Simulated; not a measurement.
# How many bands does the GW gap of Cu2SO4 (layers cut from the bulk crystal) need?

Aim: see how the G0W0 gap of Cu2SO4 (layers cut from the bulk crystal) on PBE moves with empty bands and screening cutoff, and what each rung costs.

Method: G0W0 on PBE, plane waves, PAW.

In doubt: one-shot GW on d or f shells is unsure (steps 2, 3), so the values of those runs are not to be relied on.

### Step 1. The starting structure

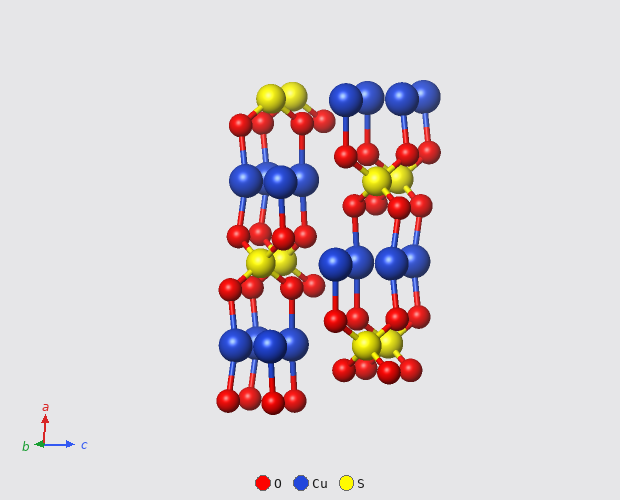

The starting structure, seen from the side, with the c axis across the page (oxygen red, copper blue, sulfur yellow). 2×2×1 cells are drawn.

The cell holds 14 atoms: 8 O, 4 Cu and 2 S. Cell: a = 5.813 Å, b = 4.424 Å, c = 34.200 Å, α = 90.0°, β = 90.0°, γ = 111.3°. It derives from Cu2SO4. Regions: layer 1, 7 atoms (4 O, 2 Cu and 1 S); layer 2, 7 atoms (4 O, 2 Cu and 1 S). Vacuum lies along c.

The structure was relaxed with PBE-D3(BJ). The runs that relaxed it are not among those shown. The default PAW set here is soft_2. Its files were made with PBE. The Coulomb interaction is cut off across the vacuum.

### Step 2. 232 empty bands, screening to 25 eV

G0W0 replaces the xc potential by the self-energy, built once from these orbitals. Only a window of levels is corrected, while the sums run over the empty bands that the input names.

Input file input.yaml:

```yaml
crystal:
  lattice:
    - [5.8120295181, 0.1135284088, 0.0]
    - [-1.68758564, 4.089025637, 0.0]
    - [0.0, 0.0, 34.2]
  atoms:
    - { symbol: O, position: [0.7209735642, 0.5523450063, 0.4196106274] }
    - { symbol: O, position: [0.0426444358, 0.3294639937, 0.4196106274] }
    - { symbol: Cu, position: [0.381809, 0.4409045, 0.4259305225] }
    - { symbol: S, position: [0.881809, 0.4409045, 0.4454471223] }
    - { symbol: Cu, position: [0.381809, 0.9409045, 0.4704097829] }
    - { symbol: O, position: [0.0354047719, 0.7106823088, 0.4718623154] }
    - { symbol: O, position: [0.7282132281, 0.1711266912, 0.4718623154] }
    - { symbol: O, position: [0.5354047719, 0.7106823088, 0.5281376846] }
    - { symbol: O, position: [0.2282132281, 0.1711266912, 0.5281376846] }
    - { symbol: Cu, position: [0.881809, 0.9409045, 0.5295902171] }
    - { symbol: S, position: [0.381809, 0.4409045, 0.5545528777] }
    - { symbol: Cu, position: [0.881809, 0.4409045, 0.5740694775] }
    - { symbol: O, position: [0.2209735642, 0.5523450063, 0.5803893726] }
    - { symbol: O, position: [0.5426444358, 0.3294639937, 0.5803893726] }
  periodic: [true, true, false]
kpoints:
  mp_grid: { grid: [2, 4, 1] }
hamiltonian:
  xc: pbe
scf:
  occupations: { method: fixed }
gw:
  n_empty_bands: 232
  ecut_chi: 25
  qp_bands: [v4, c4]
  qp_kpoints: band_edges
  screening: { model: contour_deformation }
```

Started as:

```bash
$ dft run input.yaml --threads 4 --pin off --max-ram 17510MiB --backend cpu --events-out ev --progress --plain --runs-dir out
```

Numbers of over 12 decimals in the logs are rounded to 6 here.

What it wrote:

```text
Engine: dft, aarch64-unknown-linux-gnu
Pseudopotentials: kind: paw
Pseudopotential: O, paw, valence charge 6, recommended cutoff 420 eV (normal), O.paw
Pseudopotential: Cu, paw, valence charge 19, recommended cutoff 420 eV (normal), Cu.paw
Pseudopotential: S, paw, valence charge 6, recommended cutoff 420 eV (normal), S.paw
Functional definition: PBE
  parameter kappa = 0.804
  parameter beta = 0.066725
  exchange = pbe_x(kappa = kappa, mu = beta*pi^2/3)
  correlation = pbe_c(beta = beta)
Crystal: 14 atoms, lattice volume = 819.334 Å³
Basis set: ecut = 420 eV, 16071 PW (Γ)
Bands: 82, of which v1, the nominal top of the filled ones, is band 68 counted from 1 (67 counted from 0)
Symmetry: 4 space group operations
Space group: P2/c (ITA 13), of the structure as read, at distance tolerance 9.4e-5 Å
k-points: 6 of 8
Non-local potential: O, projectors of the file, l = 0: 2, l = 1: 2, l = 2: 1
Non-local potential: Cu, projectors of the file, l = 0: 3, l = 1: 2, l = 2: 3, l = 3: 1
Non-local potential: S, projectors of the file, l = 0: 2, l = 1: 2, l = 2: 2
PAW form: soft (Blöchl's): semilocal exchange-correlation on the pseudo side does not see the compensation charge
PAW one-centre angular grid: O, 110 points (default); XC on 64 Gauss nodes
PAW one-centre angular grid: Cu, 590 points (default); XC on 64 Gauss nodes
PAW one-centre angular grid: S, 110 points (default); XC on 64 Gauss nodes
Initial density: superposition of atomic densities (neutral atoms: chi_scale 0, normalization atom), corrected by the library's trained network
Initial wavefunctions: pseudopotential atomic-orbital guess
Functional: x = pbe(κ = 0.804, μ = 0.219515), c = pbe(β = 0.066725)
SCF iter   1: F=—  HF=-32836.254588 eV  |F-HF|=—  |Δ(HF+E_count)|=         —  Δρ=3.36e-3  dr2=6.95e-2  ethr=1.77e-3  ⟨swp⟩=6.5  Hψ=2258  notcnv=0  defer=69
preconditioner: auto → Resta (q_TF=auto, 2.023 Å⁻¹)  ε∞=2.2  [insulator: Δε(μ)=1.758 eV  Ē_g=12.090 eV  n_scr=120 (ndim 8)  ℏωp=13.2 eV  f_vac=0.765  ε∞_Penn≈2.2  vacuum switching on, ρ_ref=1.1e-2 e/Å³]
SCF iter   2: F=—  HF=-32836.252488 eV  |F-HF|=—  |Δ(HF+E_count)|=   2.10e-3  Δρ=3.76e-3  dr2=6.29e-2  ethr=5.11e-5  ⟨swp⟩=3.5  Hψ=1132  notcnv=0  defer=72
SCF iter   3: F=—  HF=-32836.241469 eV  |F-HF|=—  |Δ(HF+E_count)|=   1.10e-2  Δρ=8.95e-4  dr2=4.73e-3  ethr=4.62e-5  ⟨swp⟩=2.3  Hψ=837  notcnv=0  defer=71
SCF iter   4: F=—  HF=-32836.245212 eV  |F-HF|=—  |Δ(HF+E_count)|=   3.74e-3  Δρ=6.32e-4  dr2=2.30e-3  ethr=3.48e-6  ⟨swp⟩=3.2  Hψ=910  notcnv=0  defer=72
SCF iter   5: F=—  HF=-32836.245360 eV  |F-HF|=—  |Δ(HF+E_count)|=   1.48e-4  Δρ=3.85e-4  dr2=9.01e-4  ethr=1.69e-6  ⟨swp⟩=2.3  Hψ=654  notcnv=0  defer=72
SCF iter   6: F=—  HF=-32836.245344 eV  |F-HF|=—  |Δ(HF+E_count)|=   1.61e-5  Δρ=1.59e-4  dr2=1.44e-4  ethr=6.62e-7  ⟨swp⟩=2.0  Hψ=562  notcnv=0  defer=71
SCF iter   7: F=—  HF=-32836.245372 eV  |F-HF|=—  |Δ(HF+E_count)|=   2.76e-5  Δρ=3.74e-5  dr2=7.92e-6  ethr=1.06e-7  ⟨swp⟩=2.2  Hψ=646  notcnv=0  defer=71
SCF iter   8: F=—  HF=-32836.245373 eV  |F-HF|=—  |Δ(HF+E_count)|=   1.75e-6  Δρ=7.91e-6  dr2=4.18e-7  ethr=5.82e-9  ⟨swp⟩=3.2  Hψ=924  notcnv=0  defer=71
SCF iter   9: F=—  HF=-32836.245374 eV  |F-HF|=—  |Δ(HF+E_count)|=   2.28e-7  Δρ=6.47e-6  dr2=3.60e-7  ethr=7.35e-11  ⟨swp⟩=24.7  Hψ=3111  notcnv=0
SCF iter  10: F=-32836.245374 eV  HF=-32836.245374 eV  |F-HF|=9.23e-9  |Δ(HF+E_count)|=   6.08e-8  Δρ=1.70e-6  dr2=1.25e-8  ethr=7.35e-11  ⟨swp⟩=1.2  Hψ=1245  notcnv=0
SCF 1 converged in 10 iterations: F = -32836.245374 eV  dr2 = 1.25e-8
  greatest PAW one-centre occupation: 1.000 electrons in one spin orbital (limit 2), on the Cu atom at site 9 (counted from 0), in its partial waves of l = 0
NSCF: frozen V_eff on 6 k-points
G₀W₀ screening: q 1/6
[... further progress lines ...]
NSCF: frozen V_eff on 1 k-points
SCF converged after 10 iterations
Free energy (F): -32836.245374 eV
Harris-Foulkes:  -32836.245374 eV  (|F-HF|=9.23e-9)
Internal energy: -32836.245374 eV  (E = F + TS)
E sigma→0 (E₀):  -32836.245374 eV
Fermi energy:    -5.264887 eV
--- Per-component energies (eV) ---
  E_band       = -3960.073769
  E_kinetic    = 2841.320722
  E_local      = -462065.154455  (includes V_loc(G=0)·N_el)
  E_nonlocal   = 2042.383860
  E_hartree    = 228387.280986
  E_xc         = -1132.816841
  E_vxc        = -1377.521832  (∫ρ·V_xc dr)
  E_paw        = -9157.593740  (= ΣΔE_a)
  E_vpaw       = -2175.665426  (= ΣTr[D̂ρ^β])
  E_aug_tail   = 0.020676  (compensation charges beyond the density's cutoff)
  E_ewald      = 206248.313417
  E_smearing   = -0.000000  (= −TS)
  E_closure    = -0.000000  (closes the sum)
  Σ components = -32836.245374   (vs F -32836.245374, Δ=0.00e0)
--- Band table (eV; the first three rows and the last of 6) ---
  k-point 0: bands = [... 64 lower, -6.2074, -6.0626, -5.6691, -5.3849, -3.5624, -3.0652, -1.2245 (-1.2245°), -1.1540 (-1.1540°), ... 10 higher]
  k-point 1: bands = [... 64 lower, -6.1409, -6.0287, -5.6609, -5.4537, -3.1191, -2.7586, -1.2070 (-1.2070°), -1.1598 (-1.1598°), ... 10 higher]
  k-point 2: bands = [... 64 lower, -5.9133, -5.8870, -5.8190, -5.7745, -2.7163, -2.1675, -2.1446, -2.0836, ... 10 higher]
  k-point 5: bands = [... 64 lower, -5.8685, -5.8685, -5.7092, -5.7092, -2.6773, -2.6773, -1.8208, -1.8208, ... 10 higher]
  ° read free of the cell's end (the report's vacuum.weakly_bound_levels)
  °? not known for the slab's own: over its row's bound_up_to_ev there, or no deeper under its free states than its continued_xc_part_ev in size
--- G₀W₀: contour deformation, 7 samples at zero and on the imaginary axis and 1 off it, 8 q-points, 232 empty bands' worth ---
  eigenvalues of the whole cell's RPA ε∞ on this k-mesh (on a slab, of 1 + 4πα/V) = 1.1551, 1.6141, 1.6838; static W/v taken at q = 0 is 0.710961
  gw.qp_kpoints: band_edges: 6 of 6 stored k-points solved, in 1 pass; an edge of the gap read off the rows below is read off those points alone
  `?` marks the rows in doubt; gw_qp.tsv's column doubts and the gw_qp event give each row's grounds
    ik  band        ε_KS         Σx   Σc(E_QP)       V_xc       Z   E_QP_lin       E_QP  E_QP is
     0    65     -6.2074   -45.6717     7.2831   -36.1779  0.6737    -8.8747    -8.4182  root ?
     0    66     -6.0626   -44.8943     7.1121   -35.5754  0.6812    -8.6963    -8.2693  root ?
     0    67     -5.6691   -42.1476     5.4782   -34.8652  0.6996    -7.6777    -7.4733  root ?
     0    68     -5.3849   -41.2613     5.1889   -34.2611  0.7161    -7.3741    -7.1963  root ?
     0    69     -3.5624   -20.1654    -2.5799   -23.8263  0.7784    -2.4571    -2.4814  root
     0    70     -3.0652   -17.1748    -2.8694   -21.2631  0.7787    -1.8044    -1.8463  root
     0    71     -1.2245    -6.1989    -2.5570    -9.7463  0.8216    -0.2105    -0.2341  root
     0    72     -1.1540    -6.9021    -2.6372   -10.6144  0.8131    -0.0525    -0.0790  root
     1    65     -6.1409   -45.0469     7.1278   -35.7198  0.6781    -8.7750    -8.3402  root ?
     1    66     -6.0287   -44.6089     6.9504   -35.4704  0.6846    -8.6290    -8.2170  root ?
     1    67     -5.6609   -42.2016     5.4673   -34.9231  0.7022    -7.6737    -7.4722  root ?
     1    68     -5.4537   -40.9354     5.1529   -33.9994  0.7154    -7.4089    -7.2368  root ?
     1    69     -3.1191   -18.5148    -2.7397   -22.4040  0.7762    -1.9350    -1.9696  root
     1    70     -2.7586   -15.7273    -2.9648   -19.9476  0.7775    -1.4516    -1.5031  root
     1    71     -1.2070    -8.5760    -3.3088   -13.1469  0.7740     0.1032     0.0551  root
     1    72     -1.1598    -8.6559    -3.3085   -13.1940  0.7764     0.1198     0.0699  root
     2    65     -5.9133   -41.9551     5.9506   -34.0894  0.6929    -8.0960    -7.8283  root ?
     2    66     -5.8870   -43.9182     6.2687   -35.5845  0.6932    -8.2613    -7.9520  root ?
     2    67     -5.8190   -43.3318     6.0947   -35.1970  0.6988    -8.1524    -7.8592  root ?
     2    68     -5.7745   -39.7779     5.4589   -32.4860  0.7054    -7.8249    -7.6075  root ?
     2    69     -2.7163   -13.1077    -3.1519   -17.5606  0.7835    -1.3609    -1.4153  root
     2    70     -2.1675   -13.3898    -2.9608   -17.5089  0.7741    -0.9553    -1.0092  root
     2    71     -2.1446   -13.5953    -3.3268   -18.2045  0.7678    -0.7960    -0.8622  root
     2    72     -2.0836   -11.8708    -2.9566   -16.0082  0.7782    -0.8511    -0.9027  root
     3    65     -6.1725   -46.0405     7.3364   -36.4609  0.6746    -8.8863    -8.4157  root ?
     3    66     -6.1725   -46.0405     7.3364   -36.4609  0.6746    -8.8863    -8.4157  root ?
     3    67     -5.2649   -40.8135     4.9621   -34.1124  0.7218    -7.1590    -7.0038  root ?
     3    68     -5.2649   -40.8135     4.9621   -34.1124  0.7218    -7.1590    -7.0038  root ?
     3    69     -2.2513   -18.8096    -3.0986   -23.1862  0.7578    -0.9087    -0.9733  root
     3    70     -2.2513   -18.8096    -3.0986   -23.1862  0.7578    -0.9087    -0.9733  root
     3    71     -1.2178    -7.5332    -3.1026   -11.8975  0.8075     0.0871     0.0438  root
     3    72     -1.2178    -7.5332    -3.1026   -11.8975  0.8075     0.0871     0.0438  root
     4    65     -6.1027   -44.8563     7.0099   -35.6461  0.6801    -8.7240    -8.3031  root ?
     4    66     -6.0945   -44.7564     6.9782   -35.5726  0.6835    -8.7149    -8.3001  root ?
     4    67     -5.5225   -41.6044     5.3258   -34.4781  0.7090    -7.5097    -7.3230  root ?
     4    68     -5.3509   -41.1929     5.1505   -34.2466  0.7183    -7.3199    -7.1466  root ?
     4    69     -2.6124   -17.4591    -2.9724   -21.6903  0.7717    -1.3046    -1.3535  root
     4    70     -2.3927   -16.5637    -3.0463   -20.8952  0.7684    -1.0481    -1.1076  root
     4    71     -1.2687    -7.0226    -3.0280   -11.0903  0.7925    -0.1965    -0.2290  root
     4    72     -1.1564    -6.9693    -3.0005   -11.1686  0.8038     0.0830     0.0425  root
     5    65     -5.8685   -42.9358     6.1005   -34.8281  0.6962    -8.1692    -7.8757  root ?
     5    66     -5.8685   -42.9358     6.1005   -34.8281  0.6962    -8.1692    -7.8757  root ?
     5    67     -5.7092   -40.9522     5.7328   -33.2921  0.7055    -7.8852    -7.6365  root ?
     5    68     -5.7092   -40.9522     5.7328   -33.2921  0.7055    -7.8852    -7.6365  root ?
     5    69     -2.6773   -12.2303    -2.9856   -16.4201  0.7869    -1.4287    -1.4730  root
     5    70     -2.6773   -12.2303    -2.9856   -16.4201  0.7869    -1.4287    -1.4730  root
     5    71     -1.8208   -13.3640    -3.2532   -17.9010  0.7657    -0.4729    -0.5370  root
     5    72     -1.8208   -13.3640    -3.2532   -17.9010  0.7657    -0.4729    -0.5370  root
```

Wall time 2.1 min (4 threads of Arm Neoverse V1, shared host); peak memory 3.3 GiB; 8.3 min of CPU time.

This step gave:

- bands summed: 300
- plane waves in the screening matrix: 243
- q-points in the mesh: 8
- G0W0 gap on the mesh: 4.522 eV
- k of the valence top: -0.5, 0, 0
- k of the conduction bottom: 0, 0, 0
- starting gap on the mesh: 1.703 eV
- Z at the valence top: 0.7218
- Z at the conduction bottom: 0.7784
- least direct G0W0 gap on the computed points: 4.715 eV

The gap on the mesh goes from 1.70 eV to 4.52 eV, a correction of +2.82 eV. The program marks an edge row as in doubt. Between the two edge states, bare exchange in place of the xc potential would open the gap by 10.36 eV, and correlation takes back 7.54 eV.

### Step 3. 561 empty bands, screening to 45 eV

Bands and screening cutoff are moved together, since each hides the error of the other.

input.yaml: that of step 2 with these lines changed.

```diff
@@ -27,5 +27,6 @@
   occupations: { method: fixed }
+  convergence: { dr2_threshold: 1.0e-10 }
 gw:
-  n_empty_bands: 232
-  ecut_chi: 25
+  n_empty_bands: 561
+  ecut_chi: 45.0
   qp_bands: [v4, c4]
```

What it wrote:

```text
[...]
Crystal: 14 atoms, lattice volume = 819.334 Å³
Basis set: ecut = 420 eV, 16071 PW (Γ)
Bands: 82, of which v1, the nominal top of the filled ones, is band 68 counted from 1 (67 counted from 0)
[... 1 set-up line as in the run before ...]
[...]
k-points: 6 of 8
[...]
SCF iter   1: F=—  HF=-32836.254588 eV  |F-HF|=—  |Δ(HF+E_count)|=         —  Δρ=3.36e-3  dr2=6.95e-2  ethr=1.77e-3  ⟨swp⟩=6.5  Hψ=2258  notcnv=0  defer=69
[...]
SCF iter  14: F=-32836.245374 eV  HF=-32836.245374 eV  |F-HF|=2.18e-10  |Δ(HF+E_count)|=  3.49e-10  Δρ=7.70e-8  dr2=3.19e-11  ethr=1.00e-12  ⟨swp⟩=23.7  Hψ=2832  notcnv=0
SCF 1 converged in 14 iterations: F = -32836.245374 eV  dr2 = 3.19e-11
[...]
NSCF: frozen V_eff on 6 k-points
G₀W₀ screening: q 1/6
[... further progress lines ...]
[...]
SCF converged after 14 iterations
Free energy (F): -32836.245374 eV
[...]
Internal energy: -32836.245374 eV  (E = F + TS)
E sigma→0 (E₀):  -32836.245374 eV
Fermi energy:    -5.264850 eV
[...]
--- Band table (eV; the first three rows and the last of 6) ---
  k-point 0: bands = [... 64 lower, -6.2074, -6.0626, -5.6690, -5.3849, -3.5623, -3.0652, -1.2245 (-1.2246°), -1.1540 (-1.1540°), ... 10 higher]
  k-point 1: bands = [... 64 lower, -6.1409, -6.0287, -5.6609, -5.4537, -3.1190, -2.7586, -1.2070 (-1.2070°), -1.1598 (-1.1598°), ... 10 higher]
  k-point 2: bands = [... 64 lower, -5.9132, -5.8870, -5.8189, -5.7744, -2.7162, -2.1675, -2.1446, -2.0835, ... 10 higher]
[...]
0    68     -5.3849   -41.2613     5.7528   -34.2611  0.6956    -6.7010    -6.6323  root
     0    69     -3.5623   -20.1655    -2.4648   -23.8263  0.7675    -2.3374    -2.3662  root
     0    70     -3.0652   -17.1748    -2.8099   -21.2632  0.7703    -1.7439    -1.7868  root
     0    71     -1.2245    -6.1983    -2.5880    -9.7455  0.8211    -0.2440    -0.2654  root
     0    72     -1.1540    -6.9015    -2.6974   -10.6135  0.8129    -0.1163    -0.1394  root
     1    65     -6.1409   -45.0469     7.7739   -35.7198  0.6579    -7.8804    -7.6941  root ?
     1    66     -6.0287   -44.6089     7.5925   -35.4704  0.6643    -7.7436    -7.5747  root ?
     1    67     -5.6609   -42.2016     6.0170   -34.9231  0.6823    -7.0092    -6.9224  root
     1    68     -5.4537   -40.9354     5.6990   -33.9995  0.6954    -6.7601    -6.6907  root
[...]
2    65     -5.9132   -41.9551     6.4925   -34.0894  0.6742    -7.4061    -7.2864  root ?
     2    66     -5.8870   -43.9181     6.8739   -35.5845  0.6736    -7.4759    -7.3468  root ?
     2    67     -5.8189   -43.3318     6.6945   -35.1970  0.6792    -7.3773    -7.2592  root ?
     2    68     -5.7744   -39.7780     5.9705   -32.4860  0.6875    -7.1987    -7.0959  root ?
[...]
5    65     -5.8685   -42.9358     6.6843   -34.8281  0.6768    -7.4141    -7.2918  root ?
     5    66     -5.8685   -42.9358     6.6843   -34.8281  0.6768    -7.4141    -7.2918  root ?
     5    67     -5.7092   -40.9522     6.2850   -33.2922  0.6867    -7.1933    -7.0843  root ?
     5    68     -5.7092   -40.9522     6.2850   -33.2922  0.6867    -7.1933    -7.0843  root ?
     5    69     -2.6773   -12.2303    -3.0369   -16.4201  0.7822    -1.4875    -1.5243  root
     5    70     -2.6773   -12.2303    -3.0369   -16.4201  0.7822    -1.4875    -1.5243  root
     5    71     -1.8208   -13.3640    -3.2892   -17.9010  0.7608    -0.5161    -0.5730  root
     5    72     -1.8208   -13.3640    -3.2892   -17.9010  0.7608    -0.5161    -0.5730  root
```

Run time: 7.1 min. Hardware: 4 threads; peak memory 7.6 GiB.

This step gave:

```
bands summed                                 : 629
plane waves in the screening matrix          : 571
q-points in the mesh                         : 8
G0W0 gap on the mesh                         : 4.103 eV
k of the valence top                         : -0.5, 0, 0
k of the conduction bottom                   : 0, 0, 0
starting gap on the mesh                     : 1.703 eV
Z at the valence top                         : 0.7016
Z at the conduction bottom                   : 0.7675
least direct G0W0 gap on the computed points : 4.266 eV
```

Against the run with 2×4×1 mesh, 232 empty bands, screening to 25 eV, the gap moves by −0.42 eV.

### Step 4. Convergence and cost

Times are wall times on 4 threads of Arm Neoverse V1, shared host, good to a factor of about two.

```
 mesh        files            frequency  bands summed  cutoff (eV)  start (eV)  G0W0 (eV)     time  host memory (GiB)
2×4×1  default PAW  contour deformation           300           25       1.703      4.522  2.1 min                3.3
2×4×1  default PAW  contour deformation           629           45       1.703      4.103  7.1 min                7.6
```

How the two edges are built up, in eV (the quasiparticle level is the starting level plus Σx plus Σc less Vxc):

```
      run               edge  start      Σx     Σc     Vxc     Z     QP
300 bands        valence top  -5.26  -40.81   4.96  -34.11  0.72  -7.00
300 bands  conduction bottom  -3.56  -20.17  -2.58  -23.83  0.78  -2.48
629 bands        valence top  -5.26  -40.81   5.50  -34.11  0.70  -6.47
629 bands  conduction bottom  -3.56  -20.17  -2.46  -23.83  0.77  -2.37
```

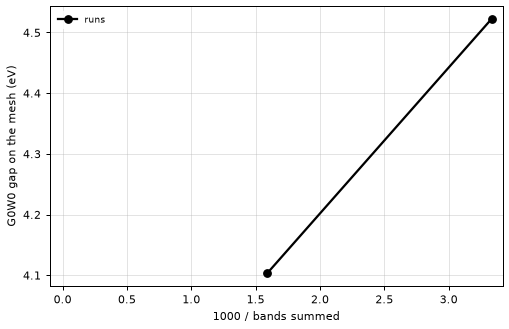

The gap against one over the number of bands.

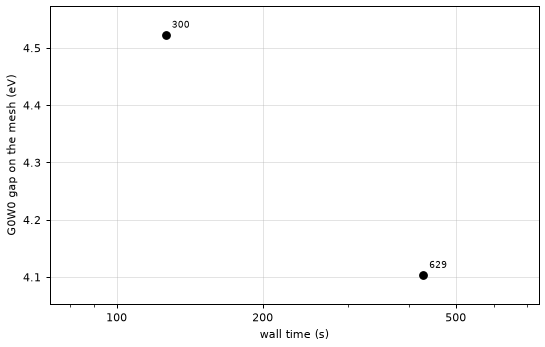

Result against wall time.

### Step 5. Outcome

```json
{
 "300 bands, 25 eV": "4.522 eV",
 "629 bands, 45 eV": "4.103 eV",
 "mesh and start": "2×4×1, PBE"
}
```

From 300 to 629 bands the gap moves by −0.42 eV while the time grows 3.4-fold. Σc changes by +0.53 eV at the valence top and +0.12 eV at the conduction bottom, so the valence edge carries most of the change. Mesh or cutoff lie under what a gap needs, so these runs test behaviour and cost; their gaps are not to be quoted. The mesh in the plane is coarse for a sheet; gap and any exciton binding can still move on denser ones. A d shell, filled or nearly so, lies near the gap. One-shot GW converges very slowly in bands there, not always from below, and on a semilocal start the gap tends to come out low; starts rich in exact exchange can overshoot instead.

[Paths, hosts, dates, memory and timing lines, banners, echoed tables and standing remarks are left out of the program output.]

[Logs are printed without paths, hosts, clocks, repeated set-up lines and the standing remarks that a program may print on its own settings, such as how far it seeks lower states.]

[Runs of the session that timed out or met a known fault of the program may be left out.]

[Cells called generated may have been cut or substituted from an entry of the Crystallography Open Database or the Materials Project.]

[Hosts, paths, dates, database ids (printed as entryN), source tags and the programs' standing remarks are cut or masked in the printed files.]
